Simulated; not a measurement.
Run report: AlH$_{3}$O$_{2}$, geometry relaxation

- system: AlH$_{3}$O$_{2}$
- method: RKS PBE0-D4/def2-TZVP

Figures and captions count atoms from 1; the log counts them from 0 in places.

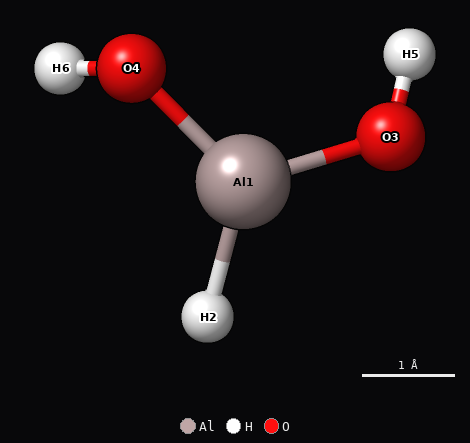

*The starting structure (ball-and-stick view, seen on its broad side; atoms are numbered from 1 in the order of the input). Sticks mark near contacts.*

**The input**
```yaml
crystal:
  periodic: [false, false, false]
  atoms:
    - {symbol: Al, position_ang: [-0.812949, -0.407650, 0.894431]}
    - {symbol: H, position_ang: [-0.431997, -0.751523, 2.392057]}
    - {symbol: O, position_ang: [-0.829479, -1.728234, -0.203876]}
    - {symbol: O, position_ang: [-1.859550, 0.933821, 0.552484]}
    - {symbol: H, position_ang: [-1.459505, -1.772329, -0.920102]}
    - {symbol: H, position_ang: [-2.532315, 1.241424, 1.155015]}
basis:
  gaussian: {orbitals: def2-TZVP}
hamiltonian: {xc: pbe0, dispersion: d4}
relax: {f_tol: 0.005, max_steps: 200}
```

Machine: 8 threads of Intel Xeon @ 2.50GHz, 31 GiB of memory available, shared host.

Launch command:
```bash
dft run in.yaml --threads 8 --pin off --events-out ev --progress --plain --max-ram 19148MiB
```

**What the program printed**
```
Functional definition: PBE0
  name "PBE0"
  cite "Adamo & Barone, J. Chem. Phys. 110, 6158 (1999) doi:10.1063/1.478522"
  cite "Perdew, Burke & Ernzerhof, Phys. Rev. Lett. 77, 3865 (1996) doi:10.1103/PhysRevLett.77.3865"
  parent pbe
  parameter a = 0.25
  parameter kappa = 0.804
  parameter beta = 0.06672455060314922
  exchange = (1 - a)*pbe_x(kappa = kappa, mu = beta*pi^2/3) + a*exact_x
  correlation = pbe_c(beta = beta)
713 factors; their error is unknown
mean field evaluation 1: about -10726.9760 eV, gradient 7.9e1 eV
mean field evaluation 2: about -10700.8105 eV, gradient 1.4e2 eV
mean field evaluation 4: about -10736.9523 eV, gradient 2.9e0 eV
mean field evaluation 8: about -10736.9675 eV, gradient 2.2e-1 eV
mean field evaluation 16: about -10736.9888 eV, gradient 3.2e-5 eV
mean field -10736.98884150 eV, -394.5770621325 hartree, gradient 3.2e-5 eV, S^2 0.000000; 0 other end points of the search recorded, 0 dependent functions left out
the calculation of the forces begins
reference -10736.98887025 eV, -394.5770631892 hartree; 16, 16 occupied and 101, 101 virtual orbitals, 713 factors
relax step   1: F+E_penalty+E_count = -10737.04771587 eV  Δ(F+E_penalty+E_count) = +0.000e0 eV  max|allowed force component| = 1.689e0 eV/Å  Δτ_max = 0.0000 Å  (25 SCF iters, accepted)
these checks for a lower state are left out or cut short: starts, cluster_reference, orbital_swaps, neighbouring_geometries, increment
713 factors; their error is unknown
mean field -10737.17612730 eV, -394.5839447590 hartree, gradient 1.1e-5 eV, S^2 0.000000; 0 other end points of the search recorded, 0 dependent functions left out
the calculation of the forces begins
reference -10737.17615633 eV, -394.5839458257 hartree; 16, 16 occupied and 101, 101 virtual orbitals, 713 factors
relax step   2: F+E_penalty+E_count = -10737.23477247 eV  Δ(F+E_penalty+E_count) = -1.871e-1 eV  max|allowed force component| = 6.745e-1 eV/Å  Δτ_max = 0.1949 Å  (28 SCF iters, accepted)
these checks for a lower state are left out or cut short: starts, cluster_reference, orbital_swaps, neighbouring_geometries, increment
713 factors; their error is unknown
mean field -10737.22372576 eV, -394.5856939699 hartree, gradient 1.3e-5 eV, S^2 0.000000; 0 other end points of the search recorded, 0 dependent functions left out
the calculation of the forces begins
reference -10737.22375466 eV, -394.5856950323 hartree; 16, 16 occupied and 101, 101 virtual orbitals, 713 factors
relax step   3: F+E_penalty+E_count = -10737.28261639 eV  Δ(F+E_penalty+E_count) = -4.784e-2 eV  max|allowed force component| = 6.078e-1 eV/Å  Δτ_max = 0.0697 Å  (27 SCF iters, accepted)
these checks for a lower state are left out or cut short: starts, cluster_reference, orbital_swaps, neighbouring_geometries, increment
713 factors; their error is unknown
mean field evaluation 32: about -10736.9883 eV, gradient 9.2e0 eV
mean field -10737.23594814 eV, -394.5861431342 hartree, gradient 1.6e-5 eV, S^2 0.000000; 0 other end points of the search recorded, 0 dependent functions left out
the calculation of the forces begins
reference -10737.23597714 eV, -394.5861441999 hartree; 16, 16 occupied and 101, 101 virtual orbitals, 713 factors
relax step   4: F+E_penalty+E_count = -10737.29499166 eV  Δ(F+E_penalty+E_count) = -1.238e-2 eV  max|allowed force component| = 1.193e0 eV/Å  Δτ_max = 0.1133 Å  (27 SCF iters, accepted)
these checks for a lower state are left out or cut short: starts, cluster_reference, orbital_swaps, neighbouring_geometries, increment
713 factors; their error is unknown
mean field -10737.28194197 eV, -394.5878333764 hartree, gradient 1.2e-5 eV, S^2 0.000000; 0 other end points of the search recorded, 0 dependent functions left out
the calculation of the forces begins
reference -10737.28197067 eV, -394.5878344311 hartree; 16, 16 occupied and 101, 101 virtual orbitals, 713 factors
relax step   5: F+E_penalty+E_count = -10737.34090138 eV  Δ(F+E_penalty+E_count) = -4.591e-2 eV  max|allowed force component| = 1.096e-1 eV/Å  Δτ_max = 0.1240 Å  (29 SCF iters, accepted)
these checks for a lower state are left out or cut short: starts, cluster_reference, orbital_swaps, neighbouring_geometries, increment
713 factors; their error is unknown
mean field -10737.28401268 eV, -394.5879094736 hartree, gradient 1.1e-5 eV, S^2 0.000000; 0 other end points of the search recorded, 0 dependent functions left out
the calculation of the forces begins
reference -10737.28404143 eV, -394.5879105298 hartree; 16, 16 occupied and 101, 101 virtual orbitals, 713 factors
relax step   6: F+E_penalty+E_count = -10737.34298514 eV  Δ(F+E_penalty+E_count) = -2.084e-3 eV  max|allowed force component| = 4.810e-2 eV/Å  Δτ_max = 0.0206 Å  (28 SCF iters, accepted)
these checks for a lower state are left out or cut short: starts, cluster_reference, orbital_swaps, neighbouring_geometries, increment
713 factors; their error is unknown
mean field -10737.28465067 eV, -394.5879329191 hartree, gradient 1.1e-5 eV, S^2 0.000000; 0 other end points of the search recorded, 0 dependent functions left out
the calculation of the forces begins
reference -10737.28467943 eV, -394.5879339760 hartree; 16, 16 occupied and 101, 101 virtual orbitals, 713 factors
relax step   7: F+E_penalty+E_count = -10737.34367630 eV  Δ(F+E_penalty+E_count) = -6.912e-4 eV  max|allowed force component| = 8.363e-3 eV/Å  Δτ_max = 0.0197 Å  (29 SCF iters, accepted)
these checks for a lower state are left out or cut short: starts, cluster_reference, orbital_swaps, neighbouring_geometries, increment
713 factors; their error is unknown
mean field evaluation 64: about -10737.2847 eV, gradient 3.5e-3 eV
mean field -10737.28467129 eV, -394.5879336770 hartree, gradient 1.1e-5 eV, S^2 0.000000; 0 other end points of the search recorded, 0 dependent functions left out
the calculation of the forces begins
reference -10737.28470005 eV, -394.5879347337 hartree; 16, 16 occupied and 101, 101 virtual orbitals, 713 factors
relax step   8: F+E_penalty+E_count = -10737.34369828 eV  Δ(F+E_penalty+E_count) = -2.198e-5 eV  max|allowed force component| = 1.293e-3 eV/Å  Δτ_max = 0.0037 Å  (30 SCF iters, accepted)
```

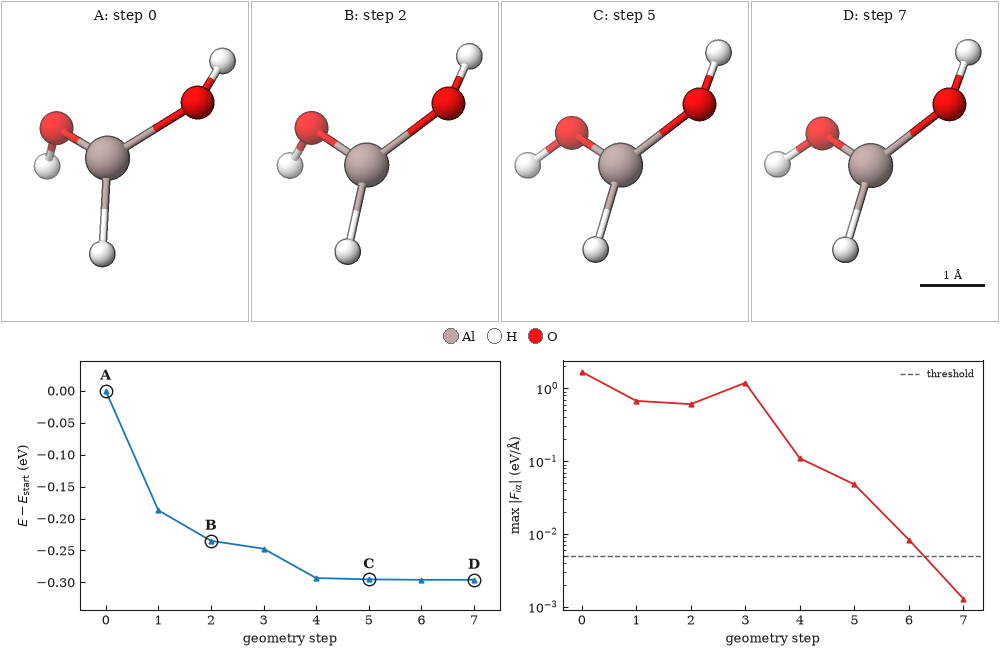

*Frames of the relaxation (ball-and-stick view, seen at a tilt) above the curves, on which the letters mark them (the first geometry is step 0 here and step 1 in the log).*

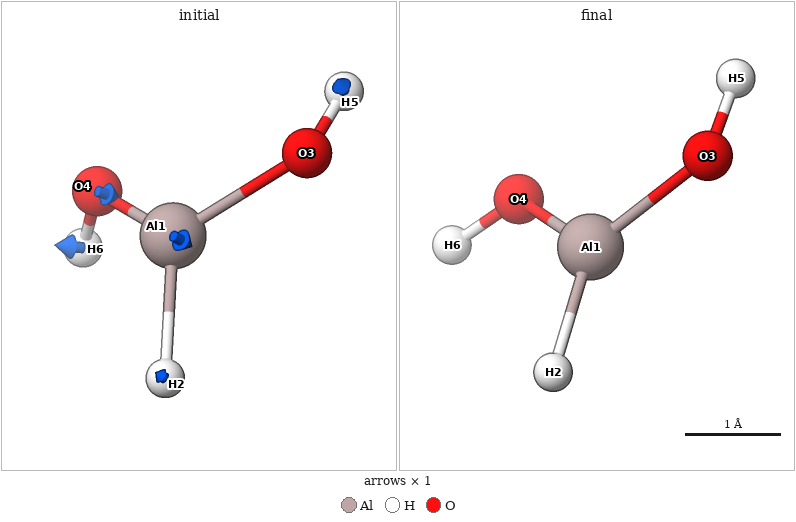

*Before (left) and after (right) the relaxation, at one scale (ball-and-stick view, seen at a tilt). The blue arrows give the displacements, at true length.*

The atom that moves furthest after the best rigid fit is H6 (0.34 Å). Largest moves by element: H 0.34 Å, Al 0.31 Å, O 0.31 Å. Among the contacts that change: Al1–O4 1.735 → 1.694 Å, Al1–O3 1.718 → 1.688 Å, Al1–H2 1.583 → 1.571 Å. Among the angles that change: H2–Al1–O4 120.0° → 123.0°, H2–Al1–O3 116.1° → 118.5°. The energy falls by 0.296 eV in 7 geometry steps. The largest force component goes from 1.7 to 0.0013 eV/Å. (Atoms are counted from 1 in the order of the input.)

```
713 factors; their error is unknown
mean field -10737.28467129 eV, -394.5879336770 hartree, gradient 6.1e-5 eV, S^2 0.000000; 1 other end points of the search recorded, 0 dependent functions left out
the calculation of the forces begins
reference -10737.28470005 eV, -394.5879347337 hartree; 16, 16 occupied and 101, 101 virtual orbitals, 713 factors
Total energy: -10737.34372703 eV, -394.5901039353 hartree
Atom 0 at    -1.080499    -0.543092     0.971566 Å, force    -0.000959     0.000813    -0.000891 eV/Å
Atom 1 at    -0.338101    -0.667727     2.350768 Å, force    -0.000108     0.000491     0.000539 eV/Å
Atom 2 at    -0.846943    -1.753401    -0.182276 Å, force     0.000514    -0.001293    -0.000971 eV/Å
Atom 3 at    -2.105228     0.750922     0.588955 Å, force     0.000647    -0.000578     0.000737 eV/Å
Atom 4 at    -1.263826    -1.746278    -1.042345 Å, force     0.000022    -0.000001     0.000228 eV/Å
Atom 5 at    -2.291198     1.475085     1.183341 Å, force    -0.000116     0.000568     0.000359 eV/Å
Dipole moment:    -0.133695     0.241625     0.048810 e Å
```

**Trajectory as extended XYZ (Å, eV, eV/Å), 8 frames, from step=1 to step=8**
```
6
Properties=species:S:1:pos:R:3:forces:R:3 step=1 energy=-10737.04772
Al   -0.8129   -0.4077    0.8944   -1.6886  -0.2874  -0.0862
H    -0.4320   -0.7515    2.3921    0.4035   0.1959  -0.2210
O    -0.8295   -1.7282   -0.2039    0.3806   0.5616   0.4407
O    -1.8596    0.9338    0.5525    0.7691  -0.6850  -0.1266
H    -1.4595   -1.7723   -0.9201    0.0274   0.1102  -0.1412
H    -2.5323    1.2414    1.1550    0.1080   0.1047   0.1342
6
Properties=species:S:1:pos:R:3:forces:R:3 step=2 energy=-10737.23477
Al   -0.9743   -0.4930    0.9627   -0.3183   0.0193  -0.3674
H    -0.3359   -0.7267    2.4035   -0.0677   0.0661  -0.3123
O    -0.8166   -1.7274   -0.2206   -0.0658   0.4374   0.5401
O    -1.8669    0.9249    0.5497    0.1541  -0.6745   0.2437
H    -1.4153   -1.7699   -0.9662    0.0937   0.0763  -0.0513
H    -2.5169    1.3076    1.1409    0.2040   0.0755  -0.0527
6
Properties=species:S:1:pos:R:3:forces:R:3 step=3 energy=-10737.28262
Al   -0.9964   -0.5079    0.9745   -0.3659   0.0475  -0.6078
H    -0.3409   -0.7048    2.3704    0.1210  -0.0047   0.1892
O    -0.8355   -1.7416   -0.1911   -0.0691   0.2395   0.2165
O    -1.9107    0.8728    0.5349    0.0258  -0.3830   0.2531
H    -1.3759   -1.7376   -0.9828    0.1168   0.0289   0.0363
H    -2.4663    1.3346    1.1642    0.1713   0.0718  -0.0873
6
Properties=species:S:1:pos:R:3:forces:R:3 step=4 energy=-10737.29499
Al   -1.0491   -0.5328    0.9800   -0.1012  -0.0147  -0.4129
H    -0.3345   -0.6766    2.3504    0.0867  -0.0042   0.2635
O    -0.8502   -1.7613   -0.1690   -0.2119   0.0698  -0.3253
O    -1.9960    0.8030    0.5193   -0.6412   0.7995   1.1931
H    -1.3134   -1.7168   -1.0144    0.2336  -0.0444   0.3571
H    -2.3825    1.3999    1.2036    0.6341  -0.8061  -1.0755
6
Properties=species:S:1:pos:R:3:forces:R:3 step=5 energy=-10737.34090
Al   -1.0818   -0.5379    0.9603    0.0408  -0.0837  -0.0142
H    -0.3554   -0.6537    2.3432    0.0361  -0.0005   0.0679
O    -0.8372   -1.7606   -0.1804   -0.0522   0.0517  -0.0329
O    -2.0996    0.7593    0.5716   -0.0436   0.1087   0.1016
H    -1.2711   -1.7436   -1.0328    0.0265  -0.0367  -0.0128
H    -2.2807    1.4520    1.2081   -0.0076  -0.0396  -0.1096
6
Properties=species:S:1:pos:R:3:forces:R:3 step=6 energy=-10737.34298
Al   -1.0808   -0.5389    0.9643    0.0046  -0.0367  -0.0260
H    -0.3474   -0.6637    2.3443    0.0253   0.0013   0.0474
O    -0.8402   -1.7573   -0.1817   -0.0340   0.0460  -0.0030
O    -2.0999    0.7604    0.5824   -0.0143   0.0286   0.0373
H    -1.2665   -1.7518   -1.0375    0.0125  -0.0135  -0.0076
H    -2.2910    1.4668    1.1982    0.0059  -0.0257  -0.0481
6
Properties=species:S:1:pos:R:3:forces:R:3 step=7 energy=-10737.34368
Al   -1.0797   -0.5430    0.9723   -0.0008  -0.0050  -0.0071
H    -0.3368   -0.6700    2.3514   -0.0030   0.0027  -0.0036
O    -0.8464   -1.7532   -0.1825   -0.0042   0.0084   0.0041
O    -2.1041    0.7512    0.5895    0.0001  -0.0006   0.0013
H    -1.2649   -1.7461   -1.0420    0.0028   0.0012   0.0054
H    -2.2940    1.4765    1.1813    0.0050  -0.0066  -0.0001
6
Properties=species:S:1:pos:R:3:forces:R:3 step=8 energy=-10737.34370
Al   -1.0805   -0.5431    0.9716   -0.0010   0.0008  -0.0009
H    -0.3381   -0.6677    2.3508   -0.0001   0.0005   0.0005
O    -0.8469   -1.7534   -0.1823    0.0005  -0.0013  -0.0010
O    -2.1052    0.7509    0.5890    0.0006  -0.0006   0.0007
H    -1.2638   -1.7463   -1.0423    0.0000   0.0000   0.0002
H    -2.2912    1.4751    1.1833   -0.0001   0.0006   0.0004
```

**Key numbers**

| quantity | value |
| --- | --- |
| outcome | converged |
| total energy | −10737.3437 eV |
| mean-field energy | −10737.2847 eV |
| dispersion energy | −0.0590 eV |
| SCF solution under orbital rotations | stable |
| largest force (length of the vector) at the end | 0.002 eV/Å |
| dipole moment | 1.35 D |
| wall time | 4.4 s (CPU time 25 s) |
| peak memory | 0.58 GiB |
